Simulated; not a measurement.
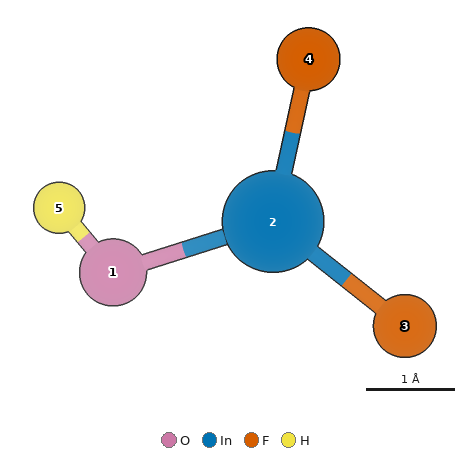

*The starting structure (ball-and-stick view, seen at a tilt; atoms are numbered from 1 in the order of the input). Sticks mark near contacts.*

Bond lengths as drawn: F–In 1.92 to 1.93 Å, H–O 0.96 Å and In–O 1.95 Å.

**InHOF₂: molecular dynamics (part 1 of 2)**

The run: molecular dynamics of InHOF₂, SMILES [OH][In]([F])[F]. Method and program: RKS revPBE-d4/def2-SVP.

The geometry comes from this level: PBE0-D4/def2-TZVP. Figures and captions count atoms from 1; the log counts them from 0 in places.

Output
```
Functional definition: revPBE
  name "revPBE"
  cite "Zhang & Yang, Phys. Rev. Lett. 80, 890 (1998) doi:10.1103/PhysRevLett.80.890"
  cite "Perdew, Burke & Ernzerhof, Phys. Rev. Lett. 77, 3865 (1996) doi:10.1103/PhysRevLett.77.3865"
  parameter kappa = 1.245
  parameter beta = 0.06672455060314922
  exchange = pbe_x(kappa = kappa, mu = beta*pi^2/3)
  correlation = pbe_c(beta = beta)
813 factors; their error is unknown
mean field evaluation 1: about -12653.6614 eV, gradient 7.9e1 eV
mean field evaluation 2: about -12559.0006 eV, gradient 2.0e2 eV
mean field evaluation 4: about -12664.4671 eV, gradient 1.8e1 eV
mean field evaluation 8: about -12665.0332 eV, gradient 1.6e-1 eV
mean field evaluation 16: about -12665.0002 eV, gradient 1.4e-4 eV
mean field -12665.00017101 eV, -465.4301716392 hartree, gradient 1.8e-5 eV, S^2 0.000000; 0 other end points of the search recorded, 0 dependent functions left out
the calculation of the forces begins
reference -12665.00023317 eV, -465.4301739236 hartree; 24, 24 occupied and 49, 49 virtual orbitals, 813 factors
md step     0: t =     0.00 fs  T =   560.0 K  F+E_penalty+E_count = -12665.18871203 eV  E_kin = 0.361928 eV  (26 SCF iters)
these checks for a lower state are left out or cut short: starts, cluster_reference, orbital_swaps, neighbouring_geometries, increment
813 factors; their error is unknown
mean field -12664.74528709 eV, -465.4208048280 hartree, gradient 5.0e-6 eV, S^2 0.000000; 0 other end points of the search recorded, 0 dependent functions left out
the calculation of the forces begins
reference -12664.74534939 eV, -465.4208071173 hartree; 24, 24 occupied and 49, 49 virtual orbitals, 813 factors
md step     1: t =     2.00 fs  T =   305.9 K  F+E_penalty+E_count = -12664.93577131 eV  E_kin = 0.197722 eV  (30 SCF iters, 5 dispersion substeps)
[... from here on the SCF iterations and repeated set-up lines of each step are left out, up to the last step ...]
md step     2: t =     4.00 fs  T =   278.3 K  F+E_penalty+E_count = -12664.93962152 eV  E_kin = 0.179845 eV  (28 SCF iters, 5 dispersion substeps)
md step     3: t =     6.00 fs  T =   429.4 K  F+E_penalty+E_count = -12665.14918949 eV  E_kin = 0.277538 eV  (29 SCF iters, 5 dispersion substeps)
md step     4: t =     8.00 fs  T =   306.1 K  F+E_penalty+E_count = -12664.87825804 eV  E_kin = 0.197857 eV  (29 SCF iters, 5 dispersion substeps)
md step     5: t =    10.00 fs  T =   472.2 K  F+E_penalty+E_count = -12665.05488453 eV  E_kin = 0.305166 eV  (34 SCF iters, 5 dispersion substeps)
md step     6: t =    12.00 fs  T =   310.0 K  F+E_penalty+E_count = -12664.90463444 eV  E_kin = 0.200337 eV  (28 SCF iters, 5 dispersion substeps)
md step     7: t =    14.00 fs  T =   556.4 K  F+E_penalty+E_count = -12665.16713449 eV  E_kin = 0.359578 eV  (28 SCF iters, 5 dispersion substeps)
md step     8: t =    16.00 fs  T =   519.4 K  F+E_penalty+E_count = -12664.95004785 eV  E_kin = 0.335684 eV  (30 SCF iters, 5 dispersion substeps)
md step     9: t =    18.00 fs  T =   639.8 K  F+E_penalty+E_count = -12665.19061464 eV  E_kin = 0.413514 eV  (30 SCF iters, 5 dispersion substeps)
md step    10: t =    20.00 fs  T =   419.6 K  F+E_penalty+E_count = -12664.97436948 eV  E_kin = 0.271163 eV  (28 SCF iters, 5 dispersion substeps)
md step    11: t =    22.00 fs  T =   533.6 K  F+E_penalty+E_count = -12665.16921515 eV  E_kin = 0.344837 eV  (28 SCF iters, 5 dispersion substeps)
md step    12: t =    24.00 fs  T =   259.8 K  F+E_penalty+E_count = -12664.90285499 eV  E_kin = 0.167935 eV  (30 SCF iters, 5 dispersion substeps)
md step    13: t =    26.00 fs  T =   422.6 K  F+E_penalty+E_count = -12665.14594952 eV  E_kin = 0.273130 eV  (29 SCF iters, 5 dispersion substeps)
md step    14: t =    28.00 fs  T =   181.7 K  F+E_penalty+E_count = -12664.94190228 eV  E_kin = 0.117421 eV  (28 SCF iters, 5 dispersion substeps)
md step    15: t =    30.00 fs  T =   377.6 K  F+E_penalty+E_count = -12665.10417008 eV  E_kin = 0.244039 eV  (29 SCF iters, 5 dispersion substeps)
md step    16: t =    32.00 fs  T =   219.8 K  F+E_penalty+E_count = -12664.79652160 eV  E_kin = 0.142029 eV  (30 SCF iters, 5 dispersion substeps)
md step    17: t =    34.00 fs  T =   455.1 K  F+E_penalty+E_count = -12665.09067303 eV  E_kin = 0.294154 eV  (27 SCF iters, 5 dispersion substeps)
md step    18: t =    36.00 fs  T =   286.4 K  F+E_penalty+E_count = -12664.93507935 eV  E_kin = 0.185108 eV  (27 SCF iters, 5 dispersion substeps)
md step    19: t =    38.00 fs  T =   473.5 K  F+E_penalty+E_count = -12665.14997953 eV  E_kin = 0.305991 eV  (30 SCF iters, 5 dispersion substeps)
md step    20: t =    40.00 fs  T =   265.9 K  F+E_penalty+E_count = -12664.87020836 eV  E_kin = 0.171882 eV  (30 SCF iters, 5 dispersion substeps)
md step    21: t =    42.00 fs  T =   601.8 K  F+E_penalty+E_count = -12665.08440145 eV  E_kin = 0.388937 eV  (36 SCF iters, 5 dispersion substeps)
md step    22: t =    44.00 fs  T =   288.2 K  F+E_penalty+E_count = -12664.82279790 eV  E_kin = 0.186257 eV  (29 SCF iters, 5 dispersion substeps)
md step    23: t =    46.00 fs  T =   693.8 K  F+E_penalty+E_count = -12665.12851581 eV  E_kin = 0.448424 eV  (28 SCF iters, 5 dispersion substeps)
md step    24: t =    48.00 fs  T =   326.1 K  F+E_penalty+E_count = -12664.76750926 eV  E_kin = 0.210751 eV  (34 SCF iters, 5 dispersion substeps)
md step    25: t =    50.00 fs  T =   608.1 K  F+E_penalty+E_count = -12665.11425854 eV  E_kin = 0.393039 eV  (34 SCF iters, 5 dispersion substeps)
md step    26: t =    52.00 fs  T =   198.0 K  F+E_penalty+E_count = -12664.79804874 eV  E_kin = 0.127965 eV  (28 SCF iters, 5 dispersion substeps)
md step    27: t =    54.00 fs  T =   461.2 K  F+E_penalty+E_count = -12665.05186118 eV  E_kin = 0.298094 eV  (28 SCF iters, 5 dispersion substeps)
md step    28: t =    56.00 fs  T =   193.1 K  F+E_penalty+E_count = -12664.85589387 eV  E_kin = 0.124819 eV  (33 SCF iters, 5 dispersion substeps)
md step    29: t =    58.00 fs  T =   405.7 K  F+E_penalty+E_count = -12665.19265000 eV  E_kin = 0.262219 eV  (29 SCF iters, 5 dispersion substeps)
these checks for a lower state are left out or cut short: starts, cluster_reference, orbital_swaps, neighbouring_geometries, increment
813 factors; their error is unknown
mean field -12664.82441581 eV, -465.4237127548 hartree, gradient 2.3e-5 eV, S^2 0.000000; 0 other end points of the search recorded, 0 dependent functions left out
the calculation of the forces begins
reference -12664.82447784 eV, -465.4237150341 hartree; 24, 24 occupied and 49, 49 virtual orbitals, 813 factors
813 factors; their error is unknown
mean field evaluation 256: about -12546.5795 eV, gradient 2.0e2 eV
mean field -12664.82441581 eV, -465.4237127548 hartree, gradient 2.3e-5 eV, S^2 0.000000; 1 other end points of the search recorded, 0 dependent functions left out
the calculation of the forces begins
reference -12664.82447784 eV, -465.4237150341 hartree; 24, 24 occupied and 49, 49 virtual orbitals, 813 factors
md step    30: t =    60.00 fs  T =   173.7 K  F+E_penalty+E_count = -12665.01098020 eV  E_kin = 0.112287 eV  (27 SCF iters, 5 dispersion substeps)
```

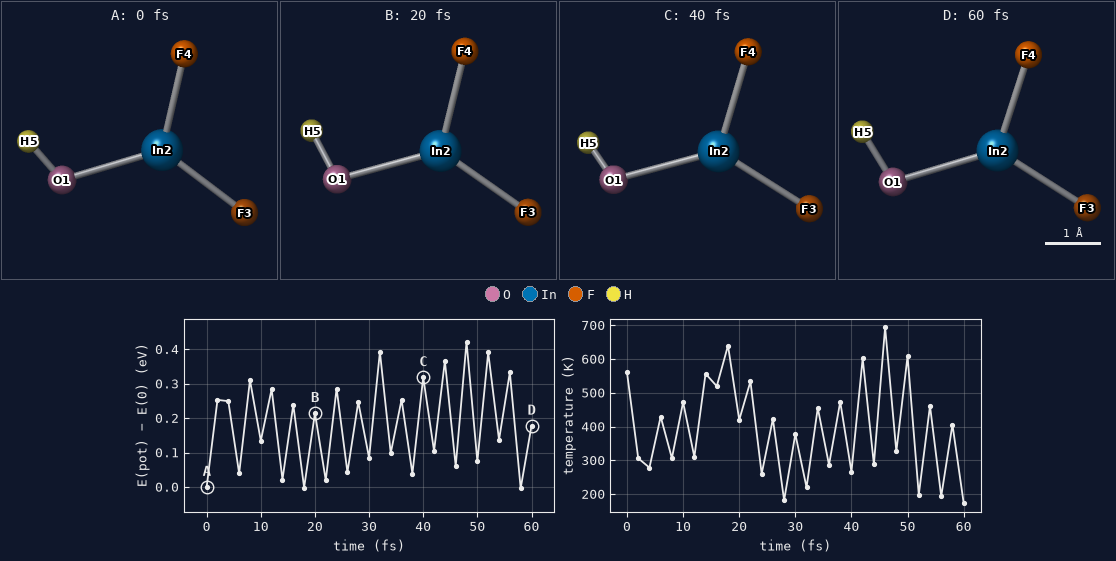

*Frames of the molecular dynamics (ball-and-stick, seen at a tilt) above the curves, on which the letters mark them.*

The trajectory kept here has 31 frames over 60 fs. The temperature starts at 560 K, ranges from 174 to 694 K and averages 377 K over the second half. The potential energy ends 0.178 eV above its first value. After an unweighted best fit of the last frame on the first, the root-mean-square displacement is 0.13 Å.

```
Total energy: -12665.01104222 eV, -465.4305711488 hartree
Atom 0 at    -0.017075     1.698468     0.086274 Å, force    -2.895436    -0.121422    -1.590591 eV/Å
Atom 1 at     0.138388    -0.352407     0.143918 Å, force     0.447302     0.809190     0.601411 eV/Å
Atom 2 at     1.389950    -1.410900     1.260577 Å, force    -0.007208     0.242711    -0.122028 eV/Å
Atom 3 at    -1.063675    -1.627839    -0.700704 Å, force    -0.533816    -0.403025    -0.452694 eV/Å
Atom 4 at    -0.962151     1.868048    -0.422176 Å, force     2.989159    -0.527455     1.563903 eV/Å
Dipole moment:    -0.231699     0.459457    -0.232180 e Å
```

Trajectory as extended XYZ (Å, eV, eV/Å), 31 frames, from step=0 to step=30
```
5
Properties=species:S:1:pos:R:3:forces:R:3 step=0 time_fs=0.0 energy=-12665.18871 temperature=560.0
O    -0.0186    1.5095    0.0632    0.5409   1.0230   0.4602
In    0.2133   -0.4303    0.1160   -0.0521   0.0004  -0.0383
F     1.6179   -1.3017    1.0968    0.8374  -0.5005   0.5858
F    -0.9880   -1.6081   -0.8393   -0.6843  -0.6795  -0.5448
H    -0.7746    1.7569   -0.4782   -0.6420   0.1566  -0.4630
5
Properties=species:S:1:pos:R:3:forces:R:3 step=1 time_fs=2.0 energy=-12664.93577 temperature=305.9
O    -0.0081    1.5079    0.0640   -3.2508   2.0489  -1.9359
In    0.2135   -0.4307    0.1164    0.0447  -0.0535   0.0352
F     1.6121   -1.3067    1.0952    0.9313  -0.5747   0.6425
F    -0.9866   -1.6005   -0.8367   -0.8068  -0.7857  -0.6359
H    -0.9229    1.7049   -0.5042    3.0816  -0.6349   1.8941
5
Properties=species:S:1:pos:R:3:forces:R:3 step=2 time_fs=4.0 energy=-12664.93962 temperature=278.3
O    -0.0045    1.5123    0.0592   -3.4011   1.5898  -1.7627
In    0.2129   -0.4317    0.1168    0.2068  -0.0218   0.1395
F     1.6099   -1.3122    1.0959    0.9214  -0.5782   0.6292
F    -0.9897   -1.5969   -0.8334   -0.8567  -0.8149  -0.6651
H    -0.9596    1.6314   -0.4568    3.1296  -0.1749   1.6591
5
Properties=species:S:1:pos:R:3:forces:R:3 step=3 time_fs=6.0 energy=-12665.14919 temperature=429.4
O    -0.0080    1.5208    0.0522   -0.0683   0.7265   0.0378
In    0.2118   -0.4319    0.1171    0.4773  -0.0408   0.2857
F     1.6101   -1.3204    1.0999    0.7890  -0.4978   0.5309
F    -0.9950   -1.5968   -0.8293   -0.8404  -0.7789  -0.6409
H    -0.8926    1.5622   -0.3531   -0.3576   0.5910  -0.2136
5
Properties=species:S:1:pos:R:3:forces:R:3 step=4 time_fs=8.0 energy=-12664.87826 temperature=306.1
O    -0.0110    1.5310    0.0459    5.1907   0.3838   1.9892
In    0.2107   -0.4306    0.1176    0.7146  -0.1140   0.3884
F     1.6108   -1.3316    1.1071    0.5927  -0.3726   0.3883
F    -1.0019   -1.5986   -0.8252   -0.7722  -0.6960  -0.5757
H    -0.8451    1.5178   -0.2615   -5.7258   0.7988  -2.1902
5
Properties=species:S:1:pos:R:3:forces:R:3 step=5 time_fs=10.0 energy=-12665.05488 temperature=472.2
O    -0.0043    1.5411    0.0437   -2.7622   0.3239  -0.7632
In    0.2101   -0.4282    0.1182    0.7616  -0.2632   0.4047
F     1.6124   -1.3420    1.1168    0.3972  -0.2501   0.2458
F    -1.0122   -1.6007   -0.8220   -0.6635  -0.5896  -0.4826
H    -1.0099    1.5017   -0.2586    2.2668   0.7789   0.5952
5
Properties=species:S:1:pos:R:3:forces:R:3 step=6 time_fs=12.0 energy=-12664.90463 temperature=310.0
O    -0.0058    1.5513    0.0415   -3.9745   0.2765  -0.9427
In    0.2095   -0.4246    0.1190    0.7158  -0.3563   0.3923
F     1.6129   -1.3505    1.1283    0.2066  -0.1187   0.1030
F    -1.0244   -1.6034   -0.8181   -0.5128  -0.4497  -0.3654
H    -1.0788    1.5205   -0.2305    3.5649   0.6482   0.8129
5
Properties=species:S:1:pos:R:3:forces:R:3 step=7 time_fs=14.0 energy=-12665.16713 temperature=556.4
O    -0.0166    1.5619    0.0389   -1.7626   0.1436  -0.2680
In    0.2086   -0.4206    0.1200    0.6716  -0.4135   0.3757
F     1.6118   -1.3567    1.1404    0.0389   0.0071  -0.0294
F    -1.0353   -1.6075   -0.8149   -0.3496  -0.3005  -0.2458
H    -1.0166    1.5607   -0.1581    1.4018   0.5633   0.1675
5
Properties=species:S:1:pos:R:3:forces:R:3 step=8 time_fs=16.0 energy=-12664.95005 temperature=519.4
O    -0.0328    1.5706    0.0361    5.8923  -0.3998   0.7597
In    0.2076   -0.4166    0.1205    0.5678  -0.4352   0.3414
F     1.6095   -1.3630    1.1519   -0.1075   0.1286  -0.1544
F    -1.0462   -1.6138   -0.8103   -0.1816  -0.1517  -0.1294
H    -0.9135    1.6129   -0.0608   -6.1709   0.8582  -0.8173
5
Properties=species:S:1:pos:R:3:forces:R:3 step=9 time_fs=18.0 energy=-12665.19061 temperature=639.8
O    -0.0330    1.5777    0.0347   -1.7229   0.3227   0.0622
In    0.2072   -0.4122    0.1215    0.2846  -0.4994   0.2727
F     1.6040   -1.3694    1.1627   -0.1782   0.1927  -0.2257
F    -1.0577   -1.6224   -0.8029   -0.0242  -0.0189  -0.0239
H    -1.0492    1.6847    0.0122    1.6408   0.0029  -0.0853
```

The run behind this (5 atoms in its input) needed 16 s (wall time) on 4 threads of Arm Neoverse V1. The command was `dft run in.yaml --threads 4 --pin off --events-out ev --progress --plain --max-ram 10444MiB`. The host was shared, so the time is rough. The program was a development build.
